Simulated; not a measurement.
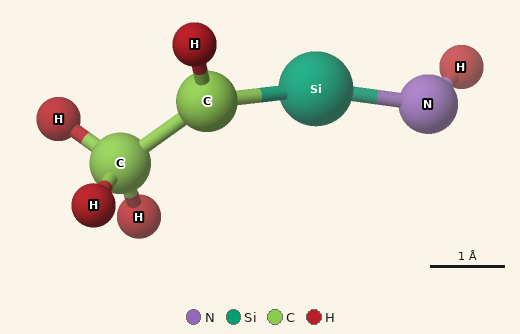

Fig. 1: The structure (ball-and-stick view, seen at a tilt).

# Single-point calculation of C₂H₅NSi

System: C₂H₅NSi.
Method: RKS r2SCAN-D4/def2-TZVPP.

The geometry comes from this level: PBE0-D4/def2-TZVP.

The program's output:
```
Functional definition: r2SCAN
  name "r2SCAN"
  cite "Furness, Kaplan, Ning, Perdew & Sun, J. Phys. Chem. Lett. 11, 8208 (2020) doi:10.1021/acs.jpclett.0c02405"
  cite "Furness, Kaplan, Ning, Perdew & Sun, J. Phys. Chem. Lett. 11, 9248 (2020) doi:10.1021/acs.jpclett.0c03077"
  parent r2scan
  parameter k0 = 0.174
  parameter k1 = 0.065
  parameter a1 = 4.9479
  exchange = r2scan_x(k0 = k0, k1 = k1, a1 = a1)
  correlation = r2scan_c
1098 factors; their error is unknown
mean field evaluation 1: about -11496.4598 eV, gradient 1.0e2 eV
mean field evaluation 2: about -11434.7180 eV, gradient 1.7e2 eV
mean field evaluation 4: about -11515.6428 eV, gradient 3.8e1 eV
mean field evaluation 8: about -11519.3195 eV, gradient 1.7e-1 eV
mean field evaluation 16: about -11519.2901 eV, gradient 1.6e-3 eV
mean field -11519.29010448 eV, -423.3261032844 hartree, gradient 2.1e-5 eV, S^2 0.000000; 0 other end points of the search recorded, 0 dependent functions left out
reference -11519.29011640 eV, -423.3261037226 hartree; 19, 19 occupied and 186, 186 virtual orbitals, 1098 factors
Total energy: -11519.33062114 eV, -423.3275922440 hartree
```

This output came from the following input.

Input:
```yaml
crystal:
  periodic: [false, false, false]
  atoms:
    - {symbol: N, position_ang: [-0.314470, 1.433658, -2.359335]}
    - {symbol: Si, position_ang: [-0.262500, 0.857654, -0.884166]}
    - {symbol: C, position_ang: [0.223665, -0.080958, 0.444935]}
    - {symbol: C, position_ang: [-0.441934, -1.318128, 0.976521]}
    - {symbol: H, position_ang: [-0.944640, 2.174859, -2.632972]}
    - {symbol: H, position_ang: [-1.162883, -1.739957, 0.274460]}
    - {symbol: H, position_ang: [0.934579, 0.428623, 1.091866]}
    - {symbol: H, position_ang: [0.312835, -2.089657, 1.163047]}
    - {symbol: H, position_ang: [-0.964779, -1.140227, 1.921083]}
basis:
  gaussian: {orbitals: def2-TZVPP}
hamiltonian: {xc: r2scan, dispersion: d4}
```

Launched with:
```bash
dft run in.yaml --threads 2 --pin off --events-out ev --progress --plain --max-ram 4352MiB
```

Summary:

| quantity | value |
| --- | --- |
| outcome | converged |
| total energy | −11519.3306 eV |
| mean-field energy | −11519.2901 eV |
| dispersion energy | −0.0405 eV |
| SCF solution under orbital rotations | stable |
| hardware | 2 threads of Arm Neoverse V2, 23 GiB of memory available, shared host |
| wall time | 3.9 s (CPU time 7.2 s) |
| peak memory | 0.22 GiB |
